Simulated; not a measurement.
**MgF2 (P4_2/mnm): N_F, q = +1**

Aim: the structure, spin and electronic states of N_F in MgF2 (P4_2/mnm) with charge +1. The model is a cell of 72 host atoms with 1 F taken out and 1 N put in.

Calculated with an electronic-structure code; plane-wave PAW DFT, PBEsol; relaxation and single points of a defect supercell at fixed charge in a uniform background.

## Step 1: The starting structure

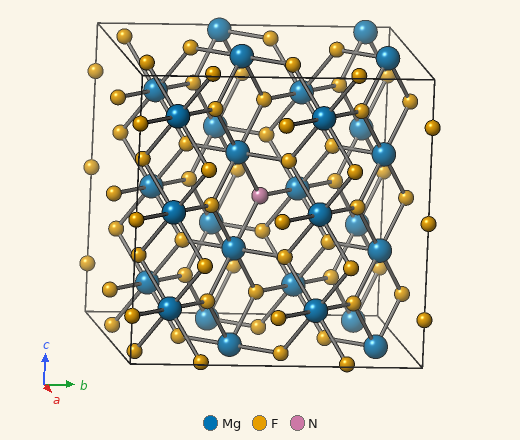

Start, viewed slightly off an axis; magnesium blue, fluorine orange, nitrogen pink. Bonds to atoms that aren't drawn are left out. Some periodic images of atoms are drawn too.

The cell holds 72 atoms: 24 Mg, 47 F and 1 N. Cell: a = 9.279 Å, b = 9.279 Å, c = 9.191 Å, α = 90.0°, β = 90.0°, γ = 90.0°. It derives from MgF2 (space group P4_2/mnm). Nearest the centre at fractional (0.402, 0.598, 0.500): N28 at 0.00 Å, Mg25 at 1.99 Å, Mg62 at 2.00 Å, Mg68 at 2.00 Å, F48 at 2.58 Å, F29 at 2.82 Å, F15 at 2.82 Å, F35 at 2.82 Å. The cell carries charge +1.

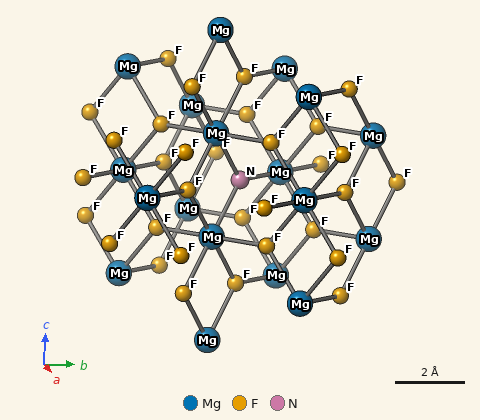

The atoms within 5 Å of the centre.

Known beforehand: the electronic dielectric constant, (2.03, 2.03, 2.06), and the static one, (5.73, 5.73, 4.84), from a response run on this crystal (DFPT, PBEsol) at that run's own cell.

The cell's shortest repeat is 9.2 Å.

The total moment is held at 1 μB.

## Step 2: Geometry, PBEsol

Random displacements of about 0.05 Å break the site symmetry at the start, so that the relaxation can reach a distorted minimum if there is one. Forces are taken at one point at (¼, ¼, ¼). The cell holds 1 electron fewer than the neutral one, with a uniform background that keeps it neutral on the whole. The electron count is odd, so at least one spin is unpaired; this run locks the moment at 1 μB.

A first try with fixed occupations did not converge (60 cycles in all, 2.5 min). This run has a Fermi–Dirac width of 0.01 eV.

The input, qp1_M1.relax_smeared/input.yaml:

```yaml
crystal:
  lattice:
    - [9.27873723, 0.0, 0.0]
    - [0.0, 9.27873723, 0.0]
    - [0.0, 0.0, 9.19092355]
  atoms:
    - { symbol: Mg, position: [0.25, 0.25, 0.16666667] }
    - { symbol: Mg, position: [0.0, 0.0, 0.0] }
    - { symbol: F, position: [0.34826869, 0.34826869, 0.0] }
    - { symbol: F, position: [0.40173131, 0.09826869, 0.16666667] }
    - { symbol: F, position: [0.15173131, 0.15173131, 0.0] }
    - { symbol: F, position: [0.09826869, 0.40173131, 0.16666667] }
    - { symbol: Mg, position: [0.25, 0.25, 0.5] }
    - { symbol: Mg, position: [0.0, 0.0, 0.33333333] }
    - { symbol: F, position: [0.34826869, 0.34826869, 0.33333333] }
    - { symbol: F, position: [0.40173131, 0.09826869, 0.5] }
    - { symbol: F, position: [0.15173131, 0.15173131, 0.33333333] }
    - { symbol: F, position: [0.09826869, 0.40173131, 0.5] }
    - { symbol: Mg, position: [0.25, 0.25, 0.83333333] }
    - { symbol: Mg, position: [0.0, 0.0, 0.66666667] }
    - { symbol: F, position: [0.34826869, 0.34826869, 0.66666667] }
    - { symbol: F, position: [0.40173131, 0.09826869, 0.83333333] }
    - { symbol: F, position: [0.15173131, 0.15173131, 0.66666667] }
    - { symbol: F, position: [0.09826869, 0.40173131, 0.83333333] }
    - { symbol: Mg, position: [0.25, 0.75, 0.16666667] }
    - { symbol: Mg, position: [0.0, 0.5, 0.0] }
    - { symbol: F, position: [0.34826869, 0.84826869, 0.0] }
    - { symbol: F, position: [0.40173131, 0.59826869, 0.16666667] }
    - { symbol: F, position: [0.15173131, 0.65173131, 0.0] }
    - { symbol: F, position: [0.09826869, 0.90173131, 0.16666667] }
    - { symbol: Mg, position: [0.25, 0.75, 0.5] }
    - { symbol: Mg, position: [0.0, 0.5, 0.33333333] }
    - { symbol: F, position: [0.34826869, 0.84826869, 0.33333333] }
    - { symbol: "N", position: [0.40173131, 0.59826869, 0.5] }
    - { symbol: F, position: [0.15173131, 0.65173131, 0.33333333] }
    - { symbol: F, position: [0.09826869, 0.90173131, 0.5] }
    - { symbol: Mg, position: [0.25, 0.75, 0.83333333] }
    - { symbol: Mg, position: [0.0, 0.5, 0.66666667] }
    - { symbol: F, position: [0.34826869, 0.84826869, 0.66666667] }
    - { symbol: F, position: [0.40173131, 0.59826869, 0.83333333] }
    - { symbol: F, position: [0.15173131, 0.65173131, 0.66666667] }
    - { symbol: F, position: [0.09826869, 0.90173131, 0.83333333] }
    - { symbol: Mg, position: [0.75, 0.25, 0.16666667] }
    - { symbol: Mg, position: [0.5, 0.0, 0.0] }
    - { symbol: F, position: [0.84826869, 0.34826869, 0.0] }
    - { symbol: F, position: [0.90173131, 0.09826869, 0.16666667] }
    - { symbol: F, position: [0.65173131, 0.15173131, 0.0] }
    - { symbol: F, position: [0.59826869, 0.40173131, 0.16666667] }
    - { symbol: Mg, position: [0.75, 0.25, 0.5] }
    - { symbol: Mg, position: [0.5, 0.0, 0.33333333] }
    - { symbol: F, position: [0.84826869, 0.34826869, 0.33333333] }
    - { symbol: F, position: [0.90173131, 0.09826869, 0.5] }
    - { symbol: F, position: [0.65173131, 0.15173131, 0.33333333] }
    - { symbol: F, position: [0.59826869, 0.40173131, 0.5] }
    - { symbol: Mg, position: [0.75, 0.25, 0.83333333] }
    - { symbol: Mg, position: [0.5, 0.0, 0.66666667] }
    - { symbol: F, position: [0.84826869, 0.34826869, 0.66666667] }
    - { symbol: F, position: [0.90173131, 0.09826869, 0.83333333] }
    - { symbol: F, position: [0.65173131, 0.15173131, 0.66666667] }
    - { symbol: F, position: [0.59826869, 0.40173131, 0.83333333] }
    - { symbol: Mg, position: [0.75, 0.75, 0.16666667] }
    - { symbol: Mg, position: [0.5, 0.5, 0.0] }
    - { symbol: F, position: [0.84826869, 0.84826869, 0.0] }
    - { symbol: F, position: [0.90173131, 0.59826869, 0.16666667] }
    - { symbol: F, position: [0.65173131, 0.65173131, 0.0] }
    - { symbol: F, position: [0.59826869, 0.90173131, 0.16666667] }
    - { symbol: Mg, position: [0.75, 0.75, 0.5] }
    - { symbol: Mg, position: [0.5, 0.5, 0.33333333] }
    - { symbol: F, position: [0.84826869, 0.84826869, 0.33333333] }
    - { symbol: F, position: [0.90173131, 0.59826869, 0.5] }
    - { symbol: F, position: [0.65173131, 0.65173131, 0.33333333] }
    - { symbol: F, position: [0.59826869, 0.90173131, 0.5] }
    - { symbol: Mg, position: [0.75, 0.75, 0.83333333] }
    - { symbol: Mg, position: [0.5, 0.5, 0.66666667] }
    - { symbol: F, position: [0.84826869, 0.84826869, 0.66666667] }
    - { symbol: F, position: [0.90173131, 0.59826869, 0.83333333] }
    - { symbol: F, position: [0.65173131, 0.65173131, 0.66666667] }
    - { symbol: F, position: [0.59826869, 0.90173131, 0.83333333] }
  host:
    repeats: [2, 2, 3]
    atoms:
      - { symbol: Mg, position: [0.5, 0.5, 0.5] }
      - { symbol: Mg, position: [0.0, 0.0, 0.0] }
      - { symbol: F, position: [0.69653738, 0.69653738, 0.0] }
      - { symbol: F, position: [0.80346262, 0.19653738, 0.5] }
      - { symbol: F, position: [0.30346262, 0.30346262, 0.0] }
      - { symbol: F, position: [0.19653738, 0.80346262, 0.5] }
total_charge: 1
basis:
  ecutwfc: 420
  xc_grid: 2
hamiltonian:
  xc: pbesol
  pseudopotentials: { kind: paw, paw: { folder: soft_1 }, xc_functional: pbe }
kpoints:
  mp_grid: { grid: [1, 1, 1], shift: [0.25, 0.25, 0.25] }
magnetization:
  spin_polarized: true
  initial_magnetization: 1
  spin_locking: { lock_magnetization: hard }
scf:
  occupations: { method: fermi_dirac, width: 0.01 }
  max_iter: 60
output:
  forces: true
  charged_corrections:
    epsilon: [2.03, 2.03, 2.06]
    static_epsilon: [5.73, 5.73, 4.84]
    defect_position: [0.401731, 0.598269, 0.5]
relax:
  f_tol: 0.02
  max_steps: 80
  random_displacement: { amplitude: 0.05, seed: 4776 }
checkpoint:
  write: "../qp1_M1.relax_smeared.run"
  compress: false
  write_wavefunctions: true
  write_every: 100000
```

Started as:

```bash
> dft run input.yaml --threads 4 --pin off --max-ram 15073MiB --backend cpu --events-out ev --progress --plain --runs-dir out
```

Numbers of over 12 decimals in the logs are rounded to 6 here.

Output:

```text
[... repeated set-up lines and file paths are left out, and long positions are rounded to six places ...]
Engine: dft, aarch64-unknown-linux-gnu
Pseudopotentials: kind: paw
Pseudopotential: Mg, paw, valence charge 10, recommended cutoff 420 eV (normal), soft_1/Mg.paw
Pseudopotential: F, paw, valence charge 7, recommended cutoff 420 eV (normal), soft_1/F.paw
Pseudopotential: N, paw, valence charge 5, recommended cutoff 420 eV (normal), soft_1/N.paw
Functional definition: PBEsol
  exchange = pbesol_x
  correlation = pbesol_c
Crystal: 72 atoms, lattice volume = 791.292 Å³
Basis set: ecut = 420 eV, 15483 PW (Γ), exchange–correlation on 128×128×128 points (8 copies of the dense FFT grid, shifted against one another)
Bands: 359, of which v1, the nominal top of the filled ones, is band 287 counted from 1 (286 counted from 0)
Symmetry: 1 space group operations
k-points: 1
Non-local potential: Mg, projectors of the file, l = 0: 3, l = 1: 2, l = 2: 1
Non-local potential: F, projectors of the file, l = 0: 2, l = 1: 2, l = 2: 1
Non-local potential: N, projectors of the file, l = 0: 2, l = 1: 2, l = 2: 1
PAW form: soft (Blöchl's): semilocal exchange-correlation on the pseudo side does not see the compensation charge
PAW frozen core: Mg, regenerated for the run's functional, and the local potential with it (the file was generated under x = pbe(κ = 0.804, μ = 0.219515), c = pbe(β = 0.066725))
PAW frozen core: F, regenerated for the run's functional, and the local potential with it (the file was generated under x = pbe(κ = 0.804, μ = 0.219515), c = pbe(β = 0.066725))
PAW frozen core: N, regenerated for the run's functional, and the local potential with it (the file was generated under x = pbe(κ = 0.804, μ = 0.219515), c = pbe(β = 0.066725))
PAW one-centre angular grid: Mg, 110 points (default); XC on 64 Gauss nodes
PAW one-centre angular grid: F, 110 points (default); XC on 64 Gauss nodes
PAW one-centre angular grid: N, 110 points (default); XC on 64 Gauss nodes
Initial density: superposition of atomic densities (chi_scale 0.1, normalization cell, long waves kept (reshape's long-wave potential 0.43 eV rms))
Starting moments: Σ|m| = 1 μB on 72 of 72 sites
Initial wavefunctions: pseudopotential atomic-orbital guess
Functional: x = pbesol(κ = 0.804, μ = 0.123457), c = pbesol(β = 0.046)
SCF iter   1: F=—  HF=-84039.535193 eV  |F-HF|=—  |Δ(HF+E_count)|=         —  Δρ=7.00e-2 (↑6.51e-2 ↓7.00e-2)  dr2=1.45e2  dr2_m=3.24e-1  M=1.000 μB ∫|m|=1.053 μB  β_m=0.30  ethr=3.10e-3  ⟨swp⟩=6.0  Hψ=2788  notcnv=0  defer=50
preconditioner: auto → Resta (q_TF=auto, 2.585 Å⁻¹)  ε∞=3.0  [insulator: Δε(μ)=0.119 eV  Ē_g=18.034 eV  σ=0.010 eV  W_gap=0.99  n_scr=250 (ndim 8)  ℏωp=25.8 eV  f_vac=0.003  D(μ)=0.61/eV (n_scr^D=0)  ε∞_Penn≈3.0]
spin=Collinear: Resta preconditioning applied to the charge; magnetization (m = ρ↑ − ρ↓) channel mixes plain (no charge-response kernel on spin).
SCF iter   2: F=—  HF=-84015.678951 eV  |F-HF|=—  |Δ(HF+E_count)|=    2.39e1  Δρ=4.25e-2 (↑3.73e-2 ↓4.25e-2)  dr2=3.93e1  dr2_m=5.80e-1  M=1.000 μB ∫|m|=1.124 μB  β_m=0.34  ethr=3.10e-3  ⟨swp⟩=2.5  Hψ=1363  notcnv=0  defer=134
SCF iter   3: F=—  HF=-84008.268083 eV  |F-HF|=—  |Δ(HF+E_count)|=    7.41e0  Δρ=2.60e-2 (↑2.37e-2 ↓2.60e-2)  dr2=1.59e1  dr2_m=2.57e-1  M=1.000 μB ∫|m|=1.079 μB  β_m=0.59  ethr=3.10e-3  ⟨swp⟩=2.0  Hψ=1124  notcnv=0  defer=134
SCF iter   4: F=—  HF=-84006.748898 eV  |F-HF|=—  |Δ(HF+E_count)|=    1.52e0  Δρ=4.03e-2 (↑2.53e-2 ↓4.03e-2)  dr2=5.88e1  dr2_m=7.98e-1  M=1.000 μB ∫|m|=1.181 μB  β_m=0.69  ethr=2.78e-3  ⟨swp⟩=2.0  Hψ=1362  notcnv=0  defer=134  recentre
SCF iter   5: F=—  HF=-84006.450765 eV  |F-HF|=—  |Δ(HF+E_count)|=   2.98e-1  Δρ=1.81e-2 (↑1.36e-2 ↓1.81e-2)  dr2=8.25e0  dr2_m=1.84e-1  M=1.000 μB ∫|m|=1.094 μB  β_m=0.57  ethr=2.78e-3  ⟨swp⟩=4.0  Hψ=990  notcnv=0  defer=134
SCF iter   6: F=—  HF=-84005.162536 eV  |F-HF|=—  |Δ(HF+E_count)|=    1.29e0  Δρ=1.15e-2 (↑6.67e-3 ↓1.15e-2)  dr2=4.66e0  dr2_m=9.22e-2  M=1.000 μB ∫|m|=1.087 μB  β_m=0.71  ethr=1.44e-3  ⟨swp⟩=2.0  Hψ=839  notcnv=0  defer=134
SCF iter   7: F=—  HF=-84004.514953 eV  |F-HF|=—  |Δ(HF+E_count)|=   6.48e-1  Δρ=8.11e-3 (↑4.29e-3 ↓8.11e-3)  dr2=2.10e0  dr2_m=6.81e-2  M=1.000 μB ∫|m|=1.164 μB  β_m=0.67  ethr=8.14e-4  ⟨swp⟩=2.5  Hψ=863  notcnv=0  defer=134
SCF iter   8: F=—  HF=-84004.353814 eV  |F-HF|=—  |Δ(HF+E_count)|=   1.61e-1  Δρ=1.40e-2 (↑1.40e-2 ↓7.12e-3)  dr2=1.55e0  dr2_m=5.56e-1  M=1.000 μB ∫|m|=1.813 μB  β_m=0.47  ethr=3.66e-4  ⟨swp⟩=2.0  Hψ=835  notcnv=0  defer=134
SCF iter   9: F=—  HF=-84004.316032 eV  |F-HF|=—  |Δ(HF+E_count)|=   3.78e-2  Δρ=1.41e-2 (↑1.41e-2 ↓6.59e-3)  dr2=1.56e0  dr2_m=5.09e-1  M=1.000 μB ∫|m|=1.702 μB  β_m=0.33  ethr=2.71e-4  ⟨swp⟩=1.5  Hψ=586  notcnv=0  defer=134
SCF iter  10: F=—  HF=-84004.437797 eV  |F-HF|=—  |Δ(HF+E_count)|=   1.22e-1  Δρ=1.23e-2 (↑1.23e-2 ↓9.06e-3)  dr2=1.73e0  dr2_m=5.40e-1  M=1.000 μB ∫|m|=1.816 μB  β_m=0.29  ethr=2.71e-4  ⟨swp⟩=1.5  Hψ=585  notcnv=0  defer=134
SCF iter  11: F=—  HF=-84004.410565 eV  |F-HF|=—  |Δ(HF+E_count)|=   2.72e-2  Δρ=1.35e-2 (↑1.35e-2 ↓8.00e-3)  dr2=1.65e0  dr2_m=5.56e-1  M=1.000 μB ∫|m|=1.854 μB  β_m=0.06  ethr=2.71e-4  ⟨swp⟩=1.5  Hψ=586  notcnv=0  defer=134
[...]
relax step   8: F+E_penalty+E_count = -84006.24374746 eV  Δ(F+E_penalty+E_count) = -7.652e-3 eV  max|allowed force component| = 4.936e-2 eV/Å  Δτ_max = 0.1918 Å  (21 SCF iters, accepted)
relax step   9: F+E_penalty+E_count = -84006.24608045 eV  Δ(F+E_penalty+E_count) = -2.333e-3 eV  max|allowed force component| = 5.053e-2 eV/Å  Δτ_max = 0.1103 Å  (20 SCF iters, dr2 threshold 9.80e-7 eV, accepted)
relax step  10: F+E_penalty+E_count = -84006.25070763 eV  Δ(F+E_penalty+E_count) = -4.627e-3 eV  max|allowed force component| = 5.621e-2 eV/Å  Δτ_max = 0.0406 Å  (19 SCF iters, dr2 threshold 2.55e-6 eV, accepted)
relax step  11: F+E_penalty+E_count = -84006.25199762 eV  Δ(F+E_penalty+E_count) = -1.290e-3 eV  max|allowed force component| = 1.875e-2 eV/Å  Δτ_max = 0.0256 Å  (17 SCF iters, dr2 threshold 3.16e-6 eV, accepted)
[...]
relax step  12: F+E_penalty+E_count = -84006.25199777 eV  Δ(F+E_penalty+E_count) = -1.542e-7 eV  max|allowed force component| = 1.886e-2 eV/Å  Δτ_max = 0.0000 Å  (7 SCF iters, accepted)
NSCF: frozen V_eff on 1 k-points
the band table was solved once a step of the walk had ended and its energy, with any forces and stress, was formed, with the checks that follow a solve (2743 applications of the Hamiltonian). They found nothing against the state; [...]
SCF converged after 7 iterations
Stability checked in part: among states of this total moment the steps that led to this state did not find it unstable. No probe was made; neither looks for a lower state of another moment (fixed_total_moment; see scf.lower_state_search)
Magnetization: 1.0000 μB (287.0000 up, 286.0000 down)
Absolute magnetization: 1.8848 μB (∫|ρ↑−ρ↓|, with the PAW one-centre terms)
Spin contamination: 0.9775 ħ² per cell (⟨S²⟩ above its minimum at these occupations)
Per-site moments (μB) at R_I (Å): [(-0.000125321, 0.818921), (-4.6421606048268516e-6, 0.819225), (-0.000166005, 0.819490), [... 69 left out ...]
Free energy (F): -84006.251998 eV
Harris-Foulkes:  -84006.251998 eV  (|F-HF|=1.25e-9)
Internal energy: -84006.251998 eV  (E = F + TS)
E sigma→0 (E₀):  -84006.251998 eV
Fermi energy:    3.044273 (↑ 2.864490, ↓ 3.461916) eV
--- Per-component energies (eV) ---
  E_band       = -9854.729895
  E_kinetic    = 11157.811114
  E_local      = -66096.890740  (includes V_loc(G=0)·N_el)
  E_nonlocal   = 8836.703821
  E_hartree    = 23114.301167
  E_xc         = -4278.851273
  E_vxc        = -5525.316582  (∫ρ·V_xc dr)
  E_paw        = -16396.579736  (= ΣΔE_a)
  E_vpaw       = -4455.670833  (= ΣTr[D̂ρ^β])
  E_aug_tail   = 0.030149  (compensation charges beyond the density's cutoff)
  E_ewald      = -40346.212099
  E_core_change = 3.435600  (= ΣΔE_core)
  E_smearing   = -0.000000  (= −TS)
  E_closure    = 0.000000  (closes the sum)
  E_deformation_potential = 12.856838  (in the stress; not in F)
  Σ components = -84006.251998   (vs F -84006.251998, Δ=0.00e0)
--- Forces (eV/Å), atoms counted from 1 ---
  atom   1  Mg     0.00192936    -0.00228894    -0.00025163
  atom   2  Mg     0.00514698     0.00200024     0.00018707
  [... 12 atoms left out ...]
  atom  15  F     -0.00434495    -0.01356703     0.00268560
  [... 9 atoms left out ...]
  atom  25  Mg     0.01676522     0.00943528     0.00808332
  [... 2 atoms left out ...]
  atom  28  N     -0.01577151     0.01885783    -0.00948438
  atom  29  F      0.00414734    -0.00713297     0.00182171
  [... 3 atoms left out ...]
  atom  33  F      0.00476219    -0.00600249    -0.00085458
  [... 1 atom left out ...]
  atom  35  F     -0.00578407     0.00430867     0.00244913
  [... 12 atoms left out ...]
  atom  48  F      0.00182534    -0.00627294     0.00174568
  [... 13 atoms left out ...]
  atom  62  Mg     0.00501317     0.00709119     0.00258521
  [... 5 atoms left out ...]
  atom  68  Mg     0.00838550     0.00682983     0.00494383
  [... 2 atoms left out ...]
  atom  71  F      0.00582227     0.00277275     0.00336834
  [... 1 atom left out ...]
  max |Σ_I F_I| component: 5.62e-6 eV/Å
--- Charged-cell corrections in eV (Makov–Payne, q = +1.000 e, ε = [5.730, 5.730, 4.840]) ---
  F (periodic)     = -84006.251998  (uncorrected; the corrections below are reported, never added to it)
  E_corr1          = +0.406973  (monopole, q²α_M/2ε̄L, of the cell on which ε is isotropic)
  F Makov-Payne    = -84005.845025  (F + E_corr1; no measured alignment; for a localised charge, not one spread in a band: unchecked)
  no potential alignment in this run, which stands beside a crystal: run the host's input off dft write-host-input, and read the two finished runs by dft place-levels (neither reads a slab, a wire or a sheet, whose cell leaves a vacuum)
--- Band table (eV) ---
  k-point 0 ↑: bands = ["-68.5899", "-68.5871", "-68.4485", "-68.2455", [... 351 left out ...] "17.7790", "17.8260", "17.8427", "17.8814"]
  k-point 0 ↓: bands = ["-68.5867", "-68.5840", "-68.4545", "-68.2455", [... 351 left out ...] "17.8012", "17.8390", "17.8510", "17.8933"]
--- Relaxed structure (12 steps of the walk, 12 accepted, 0 SCFs on fresh bases) ---
  F+E_penalty+E_count = -84006.25199777 eV   max|allowed force component| = 1.886e-2 eV/Å
  atoms:
    - { symbol: Mg, position: [0.248521, 0.250608, 0.165330] }
    - { symbol: Mg, position: [0.003513, -0.003416, -0.000117] }
    [... 12 atoms left out ...]
    - { symbol: F, position: [0.352445, 0.351093, 0.663142] }
    [... 9 atoms left out ...]
    - { symbol: Mg, position: [0.230756, 0.770630, 0.499799] }
    [... 2 atoms left out ...]
    - { symbol: N, position: [0.354109, 0.561318, 0.501039] }
    - { symbol: F, position: [0.149786, 0.655695, 0.336235] }
    [... 3 atoms left out ...]
    - { symbol: F, position: [0.350596, 0.843133, 0.661115] }
    [... 1 atom left out ...]
    - { symbol: F, position: [0.150363, 0.655102, 0.663475] }
    [... 12 atoms left out ...]
    - { symbol: F, position: [0.598598, 0.407358, 0.499936] }
    [... 13 atoms left out ...]
    - { symbol: Mg, position: [0.516414, 0.488281, 0.320545] }
    [... 5 atoms left out ...]
    - { symbol: Mg, position: [0.516569, 0.488284, 0.679409] }
    [... 2 atoms left out ...]
    - { symbol: F, position: [0.647771, 0.652245, 0.663898] }
    [... 1 atom left out ...]
```

The job ended after 15 min (4 threads of Arm Neoverse V1, shared host; peak memory 3.2 GiB; 60 min of CPU time).

[end of part 1 of 2]

[Logs are printed without paths, hosts, clocks, repeated set-up lines and the standing remarks that a program may print on its own settings, such as how far it seeks lower states.]

[Hosts, paths, dates, database ids (printed as entryN), source tags and the programs' standing remarks are cut or masked in the printed files.]

[A defect's name tells the site on which it was built; relaxed atoms can leave that site.]

[For some hosts the program warned that the k-mesh of the response run may be too coarse for force constants and the static dielectric constant; such warnings are not shown here.]
